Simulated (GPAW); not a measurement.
# Angle-resolved view of monolayer T-HfS2, strain +2 %

How far below the vacuum do the levels of monolayer T-HfS2, strain +2 % lie, and where along the normal do they sit? Spin–orbit coupling is left out of the bands unless a step names it.

Calculated with GPAW 26.7.0; DFT, PBEsol, PAW datasets of GPAW, plane waves, scalar-relativistic.

### Step 1. The starting structure

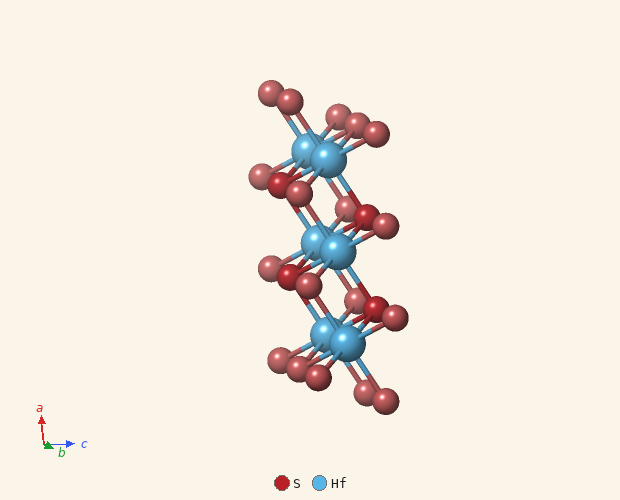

The cell as given, from the side, with the c axis across the page (sulfur red, hafnium blue). 2×1×1 cells are drawn. Some periodic images of atoms are drawn too.

The cell holds 3 atoms: 2 S and 1 Hf. Its edges and angles: a = 3.712 Å, b = 3.712 Å, c = 17.859 Å, α = 90.0°, β = 90.0°, γ = 120.0°. It derives from HfS2. How the cell was made: sheets cut from a layered crystal; 1 sheet; biaxial strain (%): 2. Regions: L1, 1 atom (1 S); L2, 1 atom (1 Hf); L3, 1 atom (1 S). Vacuum lies along c.

Structure file:

```cif
data_structure
_symmetry_space_group_name_H-M 'P 1'
_symmetry_Int_Tables_number 1
_cell_length_a 3.7125
_cell_length_b 3.7125
_cell_length_c 17.8588
_cell_angle_alpha 90.000
_cell_angle_beta 90.000
_cell_angle_gamma 120.000
_cell_volume 213.16
loop_
_atom_site_label
_atom_site_type_symbol
_atom_site_fract_x
_atom_site_fract_y
_atom_site_fract_z
_atom_site_occupancy
S1 S 0.33333 0.66667 0.58004 1
Hf2 Hf 0.00000 0.00000 0.50000 1
S3 S 0.66667 0.33333 0.41996 1
```

### Step 2. Relaxing the atoms

The cut or typed positions aren't at rest, and spectra shift with geometry, so the relaxation comes first.

Input file run.py:

```python
import json
import numpy as np
from ase import Atoms
from ase.parallel import paropen
from gpaw import GPAW, PW, FermiDirac, Mixer, MixerDif, setup_paths
from ase.constraints import FixAtoms
from ase.optimize import BFGS

setup_paths.insert(0, '.')
atoms = Atoms(['S', 'Hf', 'S'],
              cell=[[3.712457, 0.0, 0.0], [-1.856229, 3.215082, 0.0], [0.0, 0.0, 17.858806]],
              scaled_positions=[[0.333333, 0.666667, 0.580039], [0.0, 0.0, 0.5], [0.666667, 0.333333, 0.419961]],
              pbc=(True, True, True))
params = dict(mode=PW(420),
              xc='PBEsol',
              kpts={'size': (6, 6, 1), 'gamma': True},
              occupations=FermiDirac(0.02),
              nbands=-8,
              maxiter=200,
              txt='gs.txt',
              mixer=Mixer(0.05, 8, 80))
atoms.calc = calc = GPAW(**params)
opt = BFGS(atoms, trajectory='relax.traj', logfile='relax.log')
done = opt.run(fmax=0.03, steps=45)
atoms.get_potential_energy()
ef = calc.get_fermi_level()
nk, ns = len(calc.get_ibz_k_points()), calc.get_number_of_spins()
out = dict(free=atoms.get_potential_energy(force_consistent=True), ef=ef, nel=calc.get_number_of_electrons(), cell=atoms.cell[:], frac=atoms.get_scaled_positions(wrap=False),
           eig=[[calc.get_eigenvalues(k, s) for k in range(nk)] for s in range(ns)], forces=atoms.get_forces(apply_constraint=False), done=bool(done))
out['v'] = calc.get_electrostatic_potential().mean(axis=(0, 1))
with paropen('out.json', 'w') as f:
    json.dump(out, f, default=lambda a: a.tolist())
```

Started as:

```bash
$ gpaw-setup -f PBEsol S > setup.log
$ gpaw-setup -f PBEsol Hf > setup.log
$ OMP_NUM_THREADS=1 mpirun -n 2 gpaw python run.py > run.log
```

Numbers of over 12 decimals in the logs are rounded to 6 here.

The program printed:

```text
__  _  _
 | _ |_)|_||  |
 |__||  | ||/\| - 26.7.0

units:  Angstrom and eV
cores:  2
OpenMP: True

Versions:

Paths:
        _gpaw.cpython-312-x86_64-linux-gnu.so

Git-hashes:

OMP_NUM_THREADS: 1

Environment variables:
  GPAW_CPUPY:          False
  GPAW_DEBUG:          False
  GPAW_MPI_BACKEND:    cgpaw
  GPAW_MPI_OPTIONS:    None
  GPAW_NO_C_EXTENSION: False
  GPAW_NO_GPU_MPI:     False
  GPAW_TRACE:          False
  GPAW_USE_GPUS:       False

Input parameters:
  mode=PW(ecut=420.0),
  kpts=MonkhorstPack(size=(6, 6, 1), gamma=True),
  maxiter=200,
  mixer=Pulay(name='pulay', nmaxold=8, beta=0.05, weight=80, sigma=0.015, g_ss=None),
  nbands=-8,
  occupations=Occupations(name='fermi-dirac', width=0.02, fixmagmom=False),
  xc=XC(name='PBEsol')

Diagonalizing LCAO Hamiltonian
Converting LCAO to pw mode

        S

       Hf
            S

Atoms  # Å, Bohr magnetons
|   | symbol |         x |        y |         z |    initial magnetic moments |
|---|--------|-----------|----------|-----------|-----------------------------|
| 0 |      S | -0.000002 | 2.143389 | 10.358804 | ( 0.0000,  0.0000,  0.0000) |
| 1 |     Hf |  0.000000 | 0.000000 |  8.929403 | ( 0.0000,  0.0000,  0.0000) |
| 2 |      S |  1.856230 | 1.071693 |  7.500002 | ( 0.0000,  0.0000,  0.0000) |

Unit cell  # Å
| periodic |         x |        y |         z |   lengths |     angles |
|----------|-----------|----------|-----------|-----------|------------|
|      yes |  3.712457 | 0.000000 |  0.000000 |  3.712457 |  90.000000 |
|      yes | -1.856229 | 3.215082 |  0.000000 |  3.712457 |  90.000000 |
|      yes |  0.000000 | 0.000000 | 17.858806 | 17.858806 | 120.000007 |

Number of symmetries: 2
Symmetry operations  # r_c * U_cc + t_c -> r_c
|   | kind |            matrix            |
|---|------|------------------------------|
| 0 |  E   |  1, 0, 0,  0, 1, 0,  0, 0, 1 |
| 1 |  i   | -1, 0, 0,  0,-1, 0,  0, 0,-1 |

BZ-sampling:
  Number of BZ points: 36
  Number of IBZ points: 20

  Monkhorst-Pack size: [6, 6, 1]
  Monkhorst-Pack shift: [0.083333, 0.083333, 0.0]

K-points  # in reciprocal-cell coordinates
|     |                                coordinates |     weight |
|-----|--------------------------------------------|------------|
|   0 | (  0.00000000,   0.00000000,   0.00000000) | 0.02777778 |
|   1 | (  0.00000000,   0.16666667,   0.00000000) | 0.05555556 |
|   2 | (  0.00000000,   0.33333333,   0.00000000) | 0.05555556 |
|   3 | (  0.00000000,   0.50000000,   0.00000000) | 0.02777778 |
|   4 | (  0.16666667,  -0.33333333,   0.00000000) | 0.05555556 |
|   5 | (  0.16666667,  -0.16666667,   0.00000000) | 0.05555556 |
|   6 | (  0.16666667,   0.00000000,   0.00000000) | 0.05555556 |
|   7 | (  0.16666667,   0.16666667,   0.00000000) | 0.05555556 |
|   8 | (  0.16666667,   0.33333333,   0.00000000) | 0.05555556 |
|   9 | (  0.16666667,   0.50000000,   0.00000000) | 0.05555556 |
| ... |                                            |            |
|  19 | (  0.50000000,   0.50000000,   0.00000000) | 0.02777778 |

Plane wave coefficients: 4177
Cutoff: 420.0 eV

Spin-components: 1 (collinear spins)
Bands:           20
Projectors:      16
Spin-degeneracy: 2
Datatype:        complex128

  Storage: CPU
  Wave functions: 26_720_000 bytes (13_360_000 per core)
  Projectors: 30_728_000 bytes (15_364_000 per core)

Parallelization:
  kpt:    2
  domain: 1
  band:   1

Density:
  Valence electrons: 24.0
  Components: 1
  Grid points: [18 18 90]
  Charge: 0.0  # |e|

Potential:
  Grid points: [18 18 90]

species:
  S:
    name:    Sulfur
    Z:       16.0
    valence: 6
    core:    10
    charge:  0.0  # [|e|]
    compensation charges:
      type: gauss
      rc: 0.24  # [Å]
      lmax: 2
    cutoffs:
      filter: 1.77  # [Å]
      core: 1.66  # [Å]
    projectors
    | kind |    occ | energy [eV] | rcut [Å] |
    |------|--------|-------------|----------|
    |   3s |  2.000 |     -17.192 |    0.974 |
    |   3p |  4.000 |      -6.978 |    0.979 |
    |    s |        |      10.020 |    0.974 |
    |    p |        |      20.234 |    0.979 |
    |    d |        |       0.000 |    0.900 |

    Using partial waves for S as LCAO basis

  Hf:
    name:    Hafnium
    Z:       72.0
    valence: 12
    core:    60
    charge:  0.0  # [|e|]
    compensation charges:
      type: gauss
      rc: 0.41  # [Å]
      lmax: 2
    cutoffs:
      filter: 2.36  # [Å]
      core: 4.02  # [Å]
    projectors
    | kind |    occ | energy [eV] | rcut [Å] |
    |------|--------|-------------|----------|
    |   5s |  2.000 |     -66.855 |    1.397 |
    |   6s |  2.000 |      -5.120 |    1.397 |
    |   5p |  6.000 |     -35.615 |    1.307 |
    |   6p |  0.000 |      -1.375 |    1.307 |
    |   5d |  2.000 |      -2.724 |    1.334 |
    |    d |        |      24.487 |    1.334 |

    Using partial waves for Hf as LCAO basis

Reference energy: -431442.773977  # eV

eigensolver:
  PPCG
  Converge bands: occupied
  niter=2

density mixing:
  Pulay-Mixer
  Linear mixing parameters: 0.05
  Old densities: 8
  Fourier metric: weight=80, sigma=0.015

occupation numbers:
  Fermi-Dirac:
    width: 0.0200  # eV

poisson solver:
  ecut: 3360.0  # eV

xc functional:
  name: PBEsol with 2 nearest neighbor stencil

Initialization done in: 2.767 s

convergence criteria:
- Maximum [total energy] change in last 3 cyles: 0.0005 eV / valence electron
- Maximum integral of absolute [dens]ity change: 0.0001 electrons / valence electron
- Maximum integral of absolute [eigenst]ate change: 4e-08 eV^2 / valence electron
maximum number of iterations: 200

SCF iterations
|iter     |     time |      energy | eigst |  dens |
|---------|----------|-------------|-------|-------|
|iter:   1|          |  -22.309609 | -0.09 |       |
|iter:   2|          |  -22.110009 | -1.60 | -1.01 |
|iter:   3|          |  -21.479995 | -1.34 | -1.06 |
|iter:   4|          |  -21.445016 | -2.30 | -1.37 |
|iter:   5|          |  -21.423084 | -2.09 | -1.46 |
|iter:   6|          |  -21.454782 | -2.41 | -1.71 |
|iter:   7|          |  -21.425117 | -2.77 | -1.84 |
|iter:   8|          |  -21.424723 | -3.83 | -2.60 |
|iter:   9|          |  -21.424024c| -3.98 | -2.68 |
|iter:  10|          |  -21.424028c| -4.84 | -3.31 |
|iter:  11|          |  -21.424014c| -5.46 | -3.43 |
|iter:  12|          |  -21.424014c| -6.10 | -4.22c|
|iter:  13|          |  -21.424014c| -6.61 | -4.44c|
|iter:  14|          |  -21.424014c| -7.05 | -4.69c|
|iter:  15|          |  -21.424014c| -7.53c| -5.36c|

Converged in 15 steps
SCF loop duration: 20.349 s (1.357 s/step)
Energy contributions relative to reference atoms: (reference = -431442.773977)

Energy contributions:
  Kinetic:          10.601606
  Coulomb:         -14.771607
  Zero:             -0.331694
  External:          0.000000
  Xc:              -16.922319
  Entropy:          -0.000000
  Spinorbit:         0.000000
  ----------------------------
  Free energy:     -21.424014
  Extrapolated:    -21.424014

dipole moment: (-6.756652, -11.702868, -0.000071)  # |e|*Ang

Fermi level: -2.190
Eigenvalues  # (at kpt = [0.000, 0.000, 0.000])
| band index |      eig [eV] | occ [0-2] |
|------------|---------------|-----------|
|          0 |       -64.792 |     2.000 |
|        ... |               |           |
|          4 |       -15.444 |     2.000 |
|          5 |       -14.082 |     2.000 |
|          6 |        -6.663 |     2.000 |
|          7 |        -5.440 |     2.000 |
|          8 |        -5.440 |     2.000 |
|          9 |        -3.553 |     2.000 |
|         10 |        -2.875 |     2.000 |
|         11 |        -2.875 |     2.000 |
|         12 |        -0.867 |     0.000 |
|         13 |        -0.867 |     0.000 |
|         14 |        -0.077 |     0.000 |
|         15 |         2.446 |     0.000 |
|         16 |         2.812 |     0.000 |
|         17 |         2.812 |     0.000 |
|         18 |         3.062 |     0.000 |
|         19 |         3.744 |     0.000 |

Gap: 1.382 eV
Transition (v -> c):
  (s=0, k=0, n=11, [0.00, 0.00, 0.00]) -> (s=0, k=19, n=12, [0.50, 0.50, 0.00])
Direct/indirect transitions are different
Direct gap: 2.008 eV
Transition at: (s=0, k=0, n=11, [0.00, 0.00, 0.00])

Forces  # eV/Ang
|        x |        y |        z |
|----------|----------|----------|
| -0.00001 |  0.00003 | -0.39612 |  # S    0
|  0.00000 |  0.00000 |  0.00000 |  # Hf   1
|  0.00001 | -0.00003 |  0.39612 |  # S    2

Force computation time: 0.114  # s

        S

       Hf
            S

Atoms  # Å, Bohr magnetons
|   | symbol |         x |        y |         z |    initial magnetic moments |
|---|--------|-----------|----------|-----------|-----------------------------|
| 0 |      S | -0.000002 | 2.143389 | 10.353145 | ( 0.0000,  0.0000,  0.0000) |
| 1 |     Hf |  0.000000 | 0.000000 |  8.929403 | ( 0.0000,  0.0000,  0.0000) |
| 2 |      S |  1.856230 | 1.071693 |  7.505661 | ( 0.0000,  0.0000,  0.0000) |

Unit cell  # Å
| periodic |         x |        y |         z |   lengths |     angles |
|----------|-----------|----------|-----------|-----------|------------|
|      yes |  3.712457 | 0.000000 |  0.000000 |  3.712457 |  90.000000 |
|      yes | -1.856229 | 3.215082 |  0.000000 |  3.712457 |  90.000000 |
|      yes |  0.000000 | 0.000000 | 17.858806 | 17.858806 | 120.000007 |

Initialization done in: 0.308 s

convergence criteria:
- Maximum [total energy] change in last 3 cyles: 0.0005 eV / valence electron
- Maximum integral of absolute [dens]ity change: 0.0001 electrons / valence electron
- Maximum integral of absolute [eigenst]ate change: 4e-08 eV^2 / valence electron
maximum number of iterations: 200

SCF iterations
|iter     |     time |      energy | eigst |  dens |
|---------|----------|-------------|-------|-------|
|iter:   1|          |  -21.430008c| -3.49 |       |
|iter:   2|          |  -21.429593c| -5.36 | -2.68 |
|iter:   3|          |  -21.428490c| -4.08 | -2.76 |
|iter:   4|          |  -21.428402c| -5.45 | -3.14 |
|iter:   5|          |  -21.428192c| -4.87 | -3.32 |
|iter:   6|          |  -21.428163c| -5.10 | -3.35 |
|iter:   7|          |  -21.428152c| -6.18 | -3.56 |
|iter:   8|          |  -21.428150c| -6.38 | -3.83 |
|iter:   9|          |  -21.428150c| -8.08c| -4.62c|

Converged in 9 steps
SCF loop duration: 12.040 s (1.338 s/step)
Energy contributions relative to reference atoms: (reference = -431442.773977)

Energy contributions:
  Kinetic:          11.189243
  Coulomb:         -15.259874
  Zero:             -0.332451
  External:          0.000000
  Xc:              -17.025068
  Entropy:          -0.000000
  Spinorbit:         0.000000
  ----------------------------
  Free energy:     -21.428150
  Extrapolated:    -21.428150

dipole moment: (-6.756389, -11.702412, -0.000259)  # |e|*Ang

Fermi level: -2.190
Eigenvalues  # (at kpt = [0.000, 0.000, 0.000])
| band index |      eig [eV] | occ [0-2] |
|------------|---------------|-----------|
|          0 |       -64.780 |     2.000 |
|        ... |               |           |
|          4 |       -15.458 |     2.000 |
|          5 |       -14.080 |     2.000 |
|          6 |        -6.663 |     2.000 |
|          7 |        -5.464 |     2.000 |
|          8 |        -5.464 |     2.000 |
|          9 |        -3.548 |     2.000 |
|         10 |        -2.879 |     2.000 |
|         11 |        -2.879 |     2.000 |
|         12 |        -0.869 |     0.000 |
|         13 |        -0.869 |     0.000 |
|         14 |        -0.062 |     0.000 |
|         15 |         2.460 |     0.000 |
|         16 |         2.841 |     0.000 |
|         17 |         2.841 |     0.000 |
|         18 |         3.061 |     0.000 |
|         19 |         3.660 |     0.000 |

Gap: 1.398 eV
Transition (v -> c):
  (s=0, k=0, n=11, [0.00, 0.00, 0.00]) -> (s=0, k=19, n=12, [0.50, 0.50, 0.00])
Direct/indirect transitions are different
Direct gap: 2.010 eV
Transition at: (s=0, k=0, n=11, [0.00, 0.00, 0.00])

Forces  # eV/Ang
|        x |        y |        z |
|----------|----------|----------|
|  0.00002 |  0.00001 | -0.33436 |  # S    0
|  0.00000 |  0.00000 |  0.00000 |  # Hf   1
| -0.00002 | -0.00001 |  0.33436 |  # S    2

Force computation time: 0.107  # s

        S

       Hf
            S

Atoms  # Å, Bohr magnetons
|   | symbol |         x |        y |         z |    initial magnetic moments |
|---|--------|-----------|----------|-----------|-----------------------------|
| 0 |      S | -0.000000 | 2.143390 | 10.322511 | ( 0.0000,  0.0000,  0.0000) |
| 1 |     Hf | -0.000000 | 0.000000 |  8.929403 | ( 0.0000,  0.0000,  0.0000) |
| 2 |      S |  1.856228 | 1.071692 |  7.536295 | ( 0.0000,  0.0000,  0.0000) |

Unit cell  # Å
| periodic |         x |        y |         z |   lengths |     angles |
|----------|-----------|----------|-----------|-----------|------------|
|      yes |  3.712457 | 0.000000 |  0.000000 |  3.712457 |  90.000000 |
|      yes | -1.856229 | 3.215082 |  0.000000 |  3.712457 |  90.000000 |
|      yes |  0.000000 | 0.000000 | 17.858806 | 17.858806 | 120.000007 |

Initialization done in: 0.284 s

convergence criteria:
- Maximum [total energy] change in last 3 cyles: 0.0005 eV / valence electron
- Maximum integral of absolute [dens]ity change: 0.0001 electrons / valence electron
- Maximum integral of absolute [eigenst]ate change: 4e-08 eV^2 / valence electron
maximum number of iterations: 200

SCF iterations
|iter     |     time |      energy | eigst |  dens |
|---------|----------|-------------|-------|-------|
|iter:   1|          |  -21.491116 | -2.02 |       |
|iter:   2|          |  -21.479489 | -3.87 | -1.96 |
|iter:   3|          |  -21.447674 | -2.58 | -2.04 |
|iter:   4|          |  -21.445682 | -4.03 | -2.42 |
|iter:   5|          |  -21.439710c| -3.46 | -2.57 |
|iter:   6|          |  -21.438572c| -3.99 | -2.64 |
|iter:   7|          |  -21.438561c| -5.55 | -3.14 |
|iter:   8|          |  -21.438513c| -5.27 | -3.14 |
|iter:   9|          |  -21.438512c| -6.57 | -3.74 |
|iter:  10|          |  -21.438512c| -7.16 | -3.94 |
|iter:  11|          |  -21.438511c| -7.67c| -4.32c|

Converged in 11 steps
SCF loop duration: 15.952 s (1.450 s/step)
Energy contributions relative to reference atoms: (reference = -431442.773977)

Energy contributions:
  Kinetic:          14.272127
  Coulomb:         -17.799905
  Zero:             -0.334692
  External:          0.000000
  Xc:              -17.576042
  Entropy:          -0.000000
  Spinorbit:         0.000000
  ----------------------------
  Free energy:     -21.438511
  Extrapolated:    -21.438511

dipole moment: (-6.754990, -11.699989, -0.000155)  # |e|*Ang

Fermi level: -1.835
Eigenvalues  # (at kpt = [0.000, 0.000, 0.000])
| band index |      eig [eV] | occ [0-2] |
|------------|---------------|-----------|
|          0 |       -64.716 |     2.000 |
|        ... |               |           |
|          4 |       -15.535 |     2.000 |
|          5 |       -14.068 |     2.000 |
|          6 |        -6.667 |     2.000 |
|          7 |        -5.592 |     2.000 |
|          8 |        -5.592 |     2.000 |
|          9 |        -3.523 |     2.000 |
|         10 |        -2.897 |     2.000 |
|         11 |        -2.897 |     2.000 |
|         12 |        -0.883 |     0.000 |
|         13 |        -0.883 |     0.000 |
|         14 |         0.024 |     0.000 |
|         15 |         2.531 |     0.000 |
|         16 |         2.996 |     0.000 |
|         17 |         2.996 |     0.000 |
|         18 |         3.063 |     0.000 |
|         19 |         3.456 |     0.000 |

Gap: 1.484 eV
Transition (v -> c):
  (s=0, k=0, n=11, [0.00, 0.00, 0.00]) -> (s=0, k=19, n=12, [0.50, 0.50, 0.00])
Direct/indirect transitions are different
Direct gap: 2.013 eV
Transition at: (s=0, k=0, n=11, [0.00, 0.00, 0.00])

Forces  # eV/Ang
|        x |        y |        z |
|----------|----------|----------|
| -0.00001 |  0.00001 | -0.00027 |  # S    0
|  0.00000 |  0.00000 |  0.00000 |  # Hf   1
|  0.00001 | -0.00001 |  0.00027 |  # S    2

Force computation time: 0.104  # s
```

The job ended after 54 s (2 MPI ranks of Intel Xeon at 2.80GHz (Skylake/Cascade Lake), shared host; 1.7 min of CPU time).

Step by step:

| step | energy less that of the first step (eV) | largest force (eV/Å) |
| --- | --- | --- |
| 1 | 0.0000 | 0.3961 |
| 2 | -0.0041 | 0.3344 |
| 3 | -0.0145 | 0.0003 |

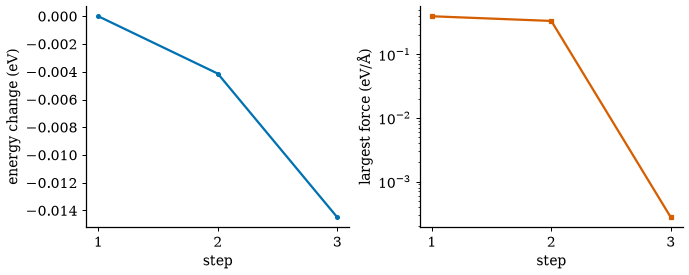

Energy and largest force along the relaxation.

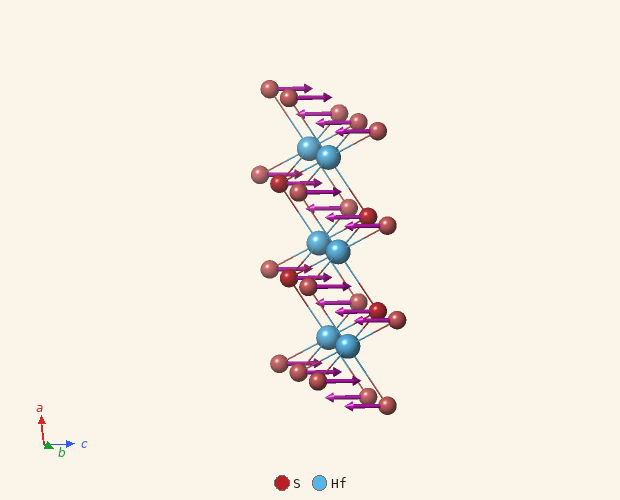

Displacements in the relaxation, exaggerated; the longest in the cell stands for 0.04 Å. 2×1×1 cells are drawn. Some periodic images of atoms are drawn too.

The atoms that moved most (Å):

| atom | dx | dy | dz | length |
| --- | --- | --- | --- | --- |
| S1 | 0.000 | 0.000 | -0.036 | 0.036 |
| S3 | 0.000 | 0.000 | 0.036 | 0.036 |

The relaxed structure:

```cif
data_structure
_symmetry_space_group_name_H-M 'P 1'
_symmetry_Int_Tables_number 1
_cell_length_a 3.7125
_cell_length_b 3.7125
_cell_length_c 17.8588
_cell_angle_alpha 90.000
_cell_angle_beta 90.000
_cell_angle_gamma 120.000
_cell_volume 213.16
loop_
_atom_site_label
_atom_site_type_symbol
_atom_site_fract_x
_atom_site_fract_y
_atom_site_fract_z
_atom_site_occupancy
S1 S 0.33333 0.66667 0.57801 1
Hf2 Hf 0.00000 0.00000 0.50000 1
S3 S 0.66667 0.33333 0.42199 1
```

This step gave:

```yaml
free_energy: -21.44 eV
fermi_energy: -1.835 eV
gap_on_the_k_mesh: 1.484 eV
ionisation_potential_upper_face: 6.538 eV
upper_vacuum_level_less_the_lowest_empty_level_kohn_sham_affinity: 5.054 eV
ionisation_potential_lower_face: 6.538 eV
```

The relaxation ends 4.8 meV an atom lower, with a reported largest force of 2.7e-4 eV/Å.

(Continued in part 2 of 2.)

[Logs are printed without paths, hosts, clocks, repeated set-up lines and the standing remarks that a program may print on its own settings, such as how far it seeks lower states.]

[Hosts, paths, dates, database ids (printed as entryN), source tags and the programs' standing remarks are cut or masked in the printed files.]

[Maps of the electrostatic potential energy from the unnamed code leave out the sawtooth potential of an applied field or a dipole correction, so their vacuum need not be flat; work functions include it.]
